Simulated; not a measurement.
# Al2O3: an energy map of one atom, part 2 of 3

This session takes Al2O3 and sets out to map the energy of atom 1 (Al) over a plane.

DFT LDA, scalar-relativistic, plane waves, PAW. Earlier steps stand in the parts before.

## (11) Point p = -0.450, q = -0.225

Contents of input.yaml:

```yaml
crystal:
  lattice:
    - [1.500843248, 0.8665122532, 5.76671378]
    - [-1.500843248, 0.8665122532, 5.76671378]
    - [0.0, -1.7330245065, 5.76671378]
  atoms:
    - { symbol: Al, position: [0.6268463444, 0.8388591925, 0.9164612808] }
    - { symbol: Al, position: [0.30673961, 0.30673961, 0.30673961] }
    - { symbol: O, position: [0.97182741, 0.97182741, 0.97182741] }
    - { symbol: O, position: [0.41787587, 0.41787587, 0.41787587] }
    - { symbol: O, position: [0.19349481, 0.19349481, 0.19349481] }
basis:
  ecutwfc: 420
kpoints:
  mp_grid: { grid: [12, 12, 12] }
hamiltonian:
  xc: lda
scf:
  occupations: { method: gaussian, width: 0.05 }
output:
  forces: true
  stress: true
  eigenvalues: true
  write_density: true
  write_potential: true
  elf: true
  volumetric_format: npy
```

Launch:

```bash
dft run input.yaml --threads 1 --pin off --max-ram 2560MiB --backend cpu --events-out ev --progress --plain --runs-dir out
```

The log of the run, shortened:

```text
[...]
SCF converged after 6 iterations
Free energy (F): -2698.006801 eV
[...]
E sigma→0 (E₀):  -2698.006801 eV
Fermi energy:    9.539648 eV
[...]
--- Forces (eV/Å), atoms counted from 1 ---
  atom   1  Al     1.09593154     4.12812007     5.04897397
  atom   2  Al    -0.03798597    -0.05590215    -2.43538027
  atom   3  O      0.08886909     0.04030262     0.96600900
[...]
--- Stress (GPa, compression-positive) ---
        6.616722      -2.219722      -6.849705
       -2.219721      22.090552       6.856086
       -6.849705       6.856084       4.668125
  P = ⅓ Tr σ = 11.1251 GPa (111.251 kbar)
--- Band table (eV; the first three rows and the last of 868) ---
  k-point 0: bands = ["-12.5063", "-10.9666", "-8.5804", "1.8592", "3.0212", "3.3082", "3.4564", "3.7671", "5.0760", "7.0278", "7.5004", "7.8576", "11.2215", "14.4863", "15.5333", "19.6810", "19.6987"]
[...]
```

Wall time 32 s (1 thread of Oxide Virtual Turin-like (Zen 5), shared host); peak memory 0.92 GiB.

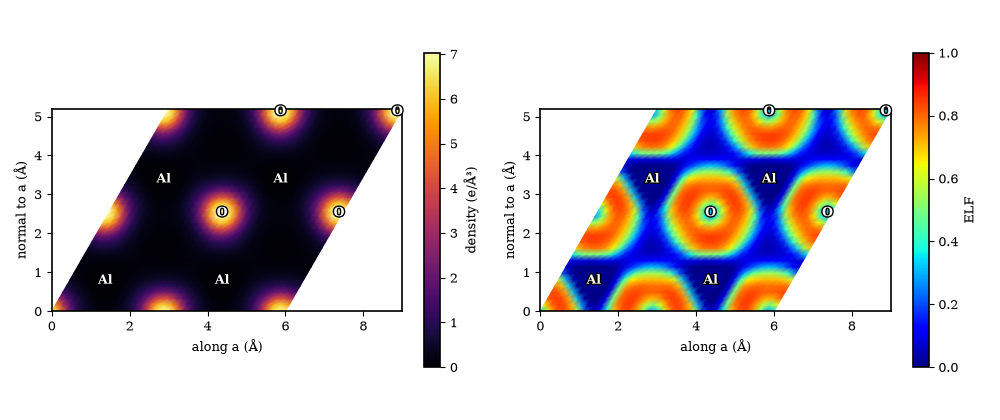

Density (left) and ELF (right) in a lattice plane of the grid's cell (edges 3.00 and 3.00 Å, at 0.915 of the third edge), which holds Al and O. Only atoms in the plane are labelled. Both are smooth fields of the valence electrons: close to the nuclei they are not physical.

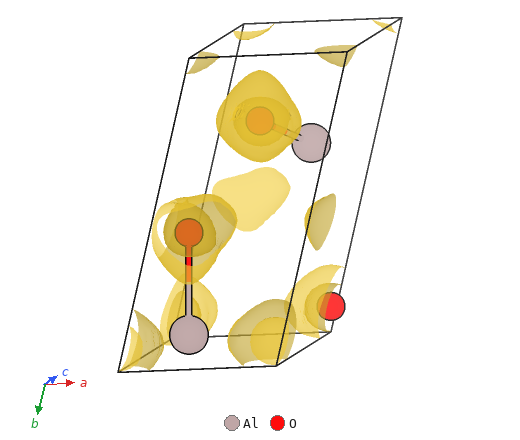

Surface of ELF = 0.79, drawn in one cell.

Maxima of ELF outside the ion cores: 0.87 on the O–Al line, 0.7 Å from O; 0.85 in the shell around O, 0.7 Å from O.

## (12) Point p = -0.450, q = 0.225

input.yaml: that of step 11 with these lines changed.

```diff
@@ -6,3 +6,3 @@
   atoms:
-    - { symbol: Al, position: [0.6268463444, 0.8388591925, 0.9164612808] }
+    - { symbol: Al, position: [0.6528576926, 0.8648705407, 0.942472629] }
     - { symbol: Al, position: [0.30673961, 0.30673961, 0.30673961] }
@@ -23,5 +23 @@
   eigenvalues: true
-  write_density: true
-  write_potential: true
-  elf: true
-  volumetric_format: npy
```

Launch:

```bash
dft run input.yaml --threads 1 --pin off --max-ram 2560MiB --backend cpu --events-out ev --progress --plain --runs-dir out
```

The log of the run, shortened:

```text
[...]
SCF converged after 6 iterations
Free energy (F): -2697.061034 eV
[...]
E sigma→0 (E₀):  -2697.061034 eV
Fermi energy:    9.745174 eV
[...]
--- Forces (eV/Å), atoms counted from 1 ---
  atom   1  Al     9.84469448     5.11403798    -9.17366799
  atom   2  Al    -0.07960840    -0.04119678     2.36567430
  atom   3  O     -0.00054006    -0.03359084    -1.02092125
[...]
--- Stress (GPa, compression-positive) ---
       41.165743      21.120867     -26.986832
       21.120866       9.863914     -11.757769
      -26.986837     -11.757772       3.687886
  P = ⅓ Tr σ = 18.2392 GPa (182.392 kbar)
--- Band table (eV; the first three rows and the last of 868) ---
  k-point 0: bands = ["-12.6036", "-11.0499", "-8.4631", "1.8331", "2.8649", "3.2448", "3.3085", "3.9860", "4.7859", "7.1326", "7.3309", "8.0910", "11.3993", "14.2044", "15.6719", "19.2180"]
[...]
```

Wall time 18 s (1 thread of Oxide Virtual Turin-like (Zen 5), shared host); peak memory 0.94 GiB.

## (13) Point p = -0.225, q = -0.450

input.yaml: that of step 12 with these lines changed.

```diff
@@ -6,3 +6,3 @@
   atoms:
-    - { symbol: Al, position: [0.6528576926, 0.8648705407, 0.942472629] }
+    - { symbol: Al, position: [0.6974453011, 0.8034517251, 0.8422527693] }
     - { symbol: Al, position: [0.30673961, 0.30673961, 0.30673961] }
```

Launch:

```bash
dft run input.yaml --threads 1 --pin off --max-ram 2560MiB --backend cpu --events-out ev --progress --plain --runs-dir out
```

The log of the run, shortened:

```text
Warning: RAYON_NUM_THREADS=1 ignored (pool sized by the plan → 1); use --threads N
[...]
Pseudopotentials: kind: paw
Pseudopotential: Al, paw, valence charge 3, recommended cutoff 420 eV (normal), Al.paw
Pseudopotential: O, paw, valence charge 6, recommended cutoff 420 eV (normal), O.paw
Functional definition: SPW92
[...]
Crystal: 5 atoms, lattice volume = 44.998 Å³
Basis set: ecut = 420 eV, 841 PW (Γ), FFT grids on a1−a3, a2−a3, a3
[...]
  atom   5  O      0.10070990     0.12360096    -2.04811148
[...]
--- Stress (GPa, compression-positive) ---
        7.748422      -6.414907       1.950570
       -6.414904      25.402963       5.271191
        1.950572       5.271192     -12.080672
  P = ⅓ Tr σ = 7.0236 GPa (70.236 kbar)
--- Band table (eV; the first three rows and the last of 868) ---
  k-point 0: bands = ["-13.2808", "-11.4932", "-7.2546", "1.3031", "2.3416", "2.9950", "3.2837", "3.3531", "3.6111", "7.6905", "8.8587", "9.1521", "10.5991", "14.4322", "16.3620", "18.8660"]
[...]
```

Run time: 18 s. Hardware: 1 thread of Oxide Virtual Turin-like (Zen 5), shared host; peak memory 0.93 GiB.

## (14) Point p = -0.225, q = 0.000

input.yaml: that of step 13 with these lines changed.

```diff
@@ -6,3 +6,3 @@
   atoms:
-    - { symbol: Al, position: [0.6974453011, 0.8034517251, 0.8422527693] }
+    - { symbol: Al, position: [0.7234566493, 0.8294630733, 0.8682641175] }
     - { symbol: Al, position: [0.30673961, 0.30673961, 0.30673961] }
```

Launch:

```bash
dft run input.yaml --threads 1 --pin off --max-ram 2560MiB --backend cpu --events-out ev --progress --plain --runs-dir out
```

The log of the run, shortened:

```text
[...]
SCF converged after 6 iterations
Free energy (F): -2699.141547 eV
[...]
E sigma→0 (E₀):  -2699.141547 eV
Fermi energy:    9.569695 eV
[...]
--- Forces (eV/Å), atoms counted from 1 ---
  atom   1  Al     1.39733594     1.30292125    -0.28251882
  atom   2  Al    -0.02125830    -0.01903858     0.00356756
  atom   3  O      0.01581297     0.00447198     0.00470430
[...]
--- Stress (GPa, compression-positive) ---
        0.788685       2.415792      -3.851274
        2.415792      -0.431884      -0.818006
       -3.851273      -0.818007      -1.493962
  P = ⅓ Tr σ = -0.3791 GPa (-3.791 kbar)
--- Band table (eV; the first three rows and the last of 868) ---
  k-point 0: bands = ["-12.1233", "-10.3407", "-9.1988", "2.4197", "2.9238", "3.5773", "3.5838", "5.4296", "5.4820", "6.4917", "6.5874", "7.4574", "11.6820", "14.9470", "15.1139", "19.7063"]
[...]
```

Wall time 19 s (1 thread of Oxide Virtual Turin-like (Zen 5), shared host); peak memory 0.93 GiB.

## (15) Point p = -0.225, q = 0.450

input.yaml: that of step 14 with these lines changed.

```diff
@@ -6,3 +6,3 @@
   atoms:
-    - { symbol: Al, position: [0.7234566493, 0.8294630733, 0.8682641175] }
+    - { symbol: Al, position: [0.7494679974, 0.8554744215, 0.8942754656] }
     - { symbol: Al, position: [0.30673961, 0.30673961, 0.30673961] }
```

Launch:

```bash
dft run input.yaml --threads 1 --pin off --max-ram 2560MiB --backend cpu --events-out ev --progress --plain --runs-dir out
```

The log of the run, shortened:

```text
Warning: RAYON_NUM_THREADS=1 ignored (pool sized by the plan → 1); use --threads N
[...]
Pseudopotentials: kind: paw
Pseudopotential: Al, paw, valence charge 3, recommended cutoff 420 eV (normal), Al.paw
Pseudopotential: O, paw, valence charge 6, recommended cutoff 420 eV (normal), O.paw
Functional definition: SPW92
[...]
Crystal: 5 atoms, lattice volume = 44.998 Å³
Basis set: ecut = 420 eV, 841 PW (Γ), FFT grids on a1−a3, a2−a3, a3
[...]
  atom   5  O     -4.74246412    -2.92719725     4.43905801
[...]
--- Stress (GPa, compression-positive) ---
       34.654695      12.636843     -10.144215
       12.636844      14.441155      -7.040879
      -10.144216      -7.040880     -21.343761
  P = ⅓ Tr σ = 9.2507 GPa (92.507 kbar)
--- Band table (eV; the first three rows and the last of 868) ---
  k-point 0: bands = ["-13.3683", "-11.6794", "-7.1298", "1.3169", "2.3459", "2.7183", "2.9914", "3.2145", "3.5238", "7.6091", "9.0193", "9.3422", "11.0375", "14.1317", "16.5070", "18.4592"]
[...]
```

It took 19 s on 1 thread of Oxide Virtual Turin-like (Zen 5), shared host; peak memory 0.94 GiB.

## (16) p = 0.000, q = -0.225

input.yaml: that of step 15 with these lines changed.

```diff
@@ -6,3 +6,3 @@
   atoms:
-    - { symbol: Al, position: [0.7494679974, 0.8554744215, 0.8942754656] }
+    - { symbol: Al, position: [0.7940556059, 0.7940556059, 0.7940556059] }
     - { symbol: Al, position: [0.30673961, 0.30673961, 0.30673961] }
```

Launch:

```bash
dft run input.yaml --threads 1 --pin off --max-ram 2560MiB --backend cpu --events-out ev --progress --plain --runs-dir out
```

The log of the run, shortened:

```text
[...]
SCF converged after 6 iterations
Free energy (F): -2698.798701 eV
[...]
E sigma→0 (E₀):  -2698.798701 eV
Fermi energy:    9.482105 eV
[...]
--- Forces (eV/Å), atoms counted from 1 ---
  atom   1  Al     0.00000000    -0.00000000     4.77014332
  atom   2  Al     0.00000000     0.00000000    -2.40788411
  atom   3  O      0.00000000    -0.00000000     0.94858940
[...]
--- Stress (GPa, compression-positive) ---
       -0.422896       0.000000       0.000000
        0.000000      -0.422896       0.000000
        0.000000       0.000000      -5.735718
  P = ⅓ Tr σ = -2.1938 GPa (-21.938 kbar)
--- Band table (eV; the first three rows and the last of 189) ---
  k-point 0: bands = ["-12.4046", "-10.8496", "-8.3677", "2.0146", "3.2706", "3.4961", "3.4961", "4.4159", "4.4159", "7.5883", "7.6171", "7.6171", "11.3461", "14.7769", "15.7276", "19.7105"]
[...]
```

Wall time 4 s (1 thread of Oxide Virtual Turin-like (Zen 5), shared host); peak memory 0.46 GiB.

## (17) At p = 0.000, q = 0.225

input.yaml: that of step 16 with these lines changed.

```diff
@@ -6,3 +6,3 @@
   atoms:
-    - { symbol: Al, position: [0.7940556059, 0.7940556059, 0.7940556059] }
+    - { symbol: Al, position: [0.8200669541, 0.8200669541, 0.8200669541] }
     - { symbol: Al, position: [0.30673961, 0.30673961, 0.30673961] }
```

Launch:

```bash
dft run input.yaml --threads 1 --pin off --max-ram 2560MiB --backend cpu --events-out ev --progress --plain --runs-dir out
```

The log of the run, shortened:

```text
[...]
SCF converged after 6 iterations
Free energy (F): -2698.813774 eV
[...]
E sigma→0 (E₀):  -2698.813774 eV
Fermi energy:    9.681148 eV
[...]
--- Forces (eV/Å), atoms counted from 1 ---
  atom   1  Al    -0.00000000     0.00000000    -4.50171812
  atom   2  Al     0.00000000    -0.00000000     2.40770428
  atom   3  O      0.00000000     0.00000000    -1.07944824
[...]
--- Stress (GPa, compression-positive) ---
        2.853942       0.000000       0.000000
        0.000000       2.853942       0.000000
        0.000000       0.000000     -10.961357
  P = ⅓ Tr σ = -1.7512 GPa (-17.512 kbar)
--- Band table (eV; the first three rows and the last of 189) ---
  k-point 0: bands = ["-12.5089", "-10.8986", "-8.2745", "2.0520", "3.1515", "3.3133", "3.3133", "4.3933", "4.3933", "7.5242", "7.7741", "7.7741", "11.5876", "14.5433", "15.8430", "19.3275"]
[...]
```

Run time: 4.3 s. Hardware: 1 thread of Oxide Virtual Turin-like (Zen 5), shared host; peak memory 0.45 GiB.

## (18) At p = 0.225, q = -0.450

input.yaml: that of step 17 with these lines changed.

```diff
@@ -6,3 +6,3 @@
   atoms:
-    - { symbol: Al, position: [0.8200669541, 0.8200669541, 0.8200669541] }
+    - { symbol: Al, position: [0.8646545626, 0.7586481385, 0.7198470944] }
     - { symbol: Al, position: [0.30673961, 0.30673961, 0.30673961] }
```

Launch:

```bash
dft run input.yaml --threads 1 --pin off --max-ram 2560MiB --backend cpu --events-out ev --progress --plain --runs-dir out
```

The log of the run, shortened:

```text
[...]
SCF converged after 6 iterations
Free energy (F): -2696.808766 eV
[...]
E sigma→0 (E₀):  -2696.808766 eV
Fermi energy:    9.888851 eV
[...]
--- Forces (eV/Å), atoms counted from 1 ---
  atom   1  Al    -4.21468035    -2.54954839     9.48996958
  atom   2  Al     0.06508874     0.05150435    -4.73339712
  atom   3  O     -0.04001370    -0.06097957     1.74142533
[...]
--- Stress (GPa, compression-positive) ---
       27.622854      11.786448      -8.796871
       11.786448       8.879503      -5.400533
       -8.796873      -5.400534     -11.519200
  P = ⅓ Tr σ = 8.3277 GPa (83.277 kbar)
--- Band table (eV; the first three rows and the last of 868) ---
  k-point 0: bands = ["-13.2857", "-11.4961", "-7.2550", "1.2844", "2.3994", "2.9751", "3.2771", "3.4027", "3.5370", "7.6913", "8.8227", "9.1734", "10.5970", "14.4257", "16.3735", "18.7920"]
[...]
```

It took 18 s on 1 thread of Oxide Virtual Turin-like (Zen 5), shared host; peak memory 0.94 GiB.

## (19) Point p = 0.225, q = 0.000

input.yaml: that of step 18 with these lines changed.

```diff
@@ -6,3 +6,3 @@
   atoms:
-    - { symbol: Al, position: [0.8646545626, 0.7586481385, 0.7198470944] }
+    - { symbol: Al, position: [0.8906659107, 0.7846594867, 0.7458584425] }
     - { symbol: Al, position: [0.30673961, 0.30673961, 0.30673961] }
```

Launch:

```bash
dft run input.yaml --threads 1 --pin off --max-ram 2560MiB --backend cpu --events-out ev --progress --plain --runs-dir out
```

The log of the run, shortened:

```text
Warning: RAYON_NUM_THREADS=1 ignored (pool sized by the plan → 1); use --threads N
[...]
Pseudopotentials: kind: paw
Pseudopotential: Al, paw, valence charge 3, recommended cutoff 420 eV (normal), Al.paw
Pseudopotential: O, paw, valence charge 6, recommended cutoff 420 eV (normal), O.paw
Functional definition: SPW92
[...]
Crystal: 5 atoms, lattice volume = 44.998 Å³
Basis set: ecut = 420 eV, 841 PW (Γ), FFT grids on a1−a3, a2−a3, a3
[...]
  atom   5  O      0.21840428     0.69850632     0.36398489
[...]
--- Stress (GPa, compression-positive) ---
       -0.261403       1.461674      -2.306667
        1.461674       0.427658       0.720620
       -2.306667       0.720619      -1.526787
  P = ⅓ Tr σ = -0.4535 GPa (-4.535 kbar)
--- Band table (eV; the first three rows and the last of 868) ---
  k-point 0: bands = ["-12.1228", "-10.3402", "-9.1988", "2.4194", "2.9250", "3.5778", "3.5847", "5.3808", "5.5269", "6.5257", "6.5561", "7.4580", "11.6810", "14.9602", "15.1024", "19.7405"]
[...]
```

Wall time 20 s (1 thread of Oxide Virtual Turin-like (Zen 5), shared host); peak memory 0.92 GiB.

[end of part 2 of 3]
